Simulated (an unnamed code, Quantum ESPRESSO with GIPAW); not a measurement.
# ¹⁷O MAS NMR of BPO₄ at two fields

BPO₄ in the trigonal space group P3₁21. GIPAW with PBEsol, as programmed for Quantum ESPRESSO, gave the shielding tensors, after the atoms had been relaxed in the given cell. The field gradients at the nuclei come from a PBEsol calculation by the unnamed code on the same atoms. ¹⁷O has spin 5/2. Drawn is its central transition under fast spinning, to second order in the quadrupolar coupling, with 2.7 ppm of broadening; dotted lines mark the isotropic shifts.

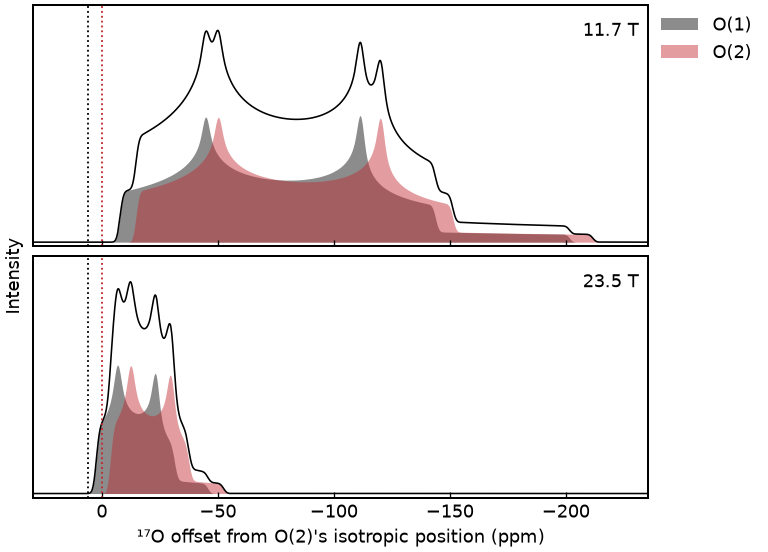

| site | neighbours | atoms in the computed cell | offset (ppm) | C_Q (MHz) | η |
| --- | --- | --- | --- | --- | --- |
| O(1) | the bridge B–O–P (angle 137°) | 6 | 5.8 | 7.88 | 0.32 |
| O(2) | the bridge B–O–P (angle 137°) | 6 | 0.0 | 7.97 | 0.30 |

The steps and horns of the line aren't separate sites; they belong to crystallites turned differently against the field. The second-order effect pulls the line to the right of its isotropic position, the centre of gravity of O(2) by 85.9 ppm at 11.7 T and by 21.3 ppm at 23.5 T. In ppm it falls with the square of the field, so the width shrinks by the same factor, 4.0. NMR of BPO₄ has been measured on another structure (I4̄).

Measured cost of this study's runs, whether or not they are used above (PBEsol, BPO4, 18 atoms), on shared hosts:

| program | run | k-mesh | cutoff | hardware | wall time |
| --- | --- | --- | --- | --- | --- |
| unnamed code | SCF and fields at the nuclei | 5×5×2 | 420 eV | 8 threads of Arm Neoverse V2 | 1.9 s |

Each time is that of one step. Some steps read the files of earlier runs, which need not all be listed here.

[This study's Quantum ESPRESSO runs used a patched development version (8.0dev).]
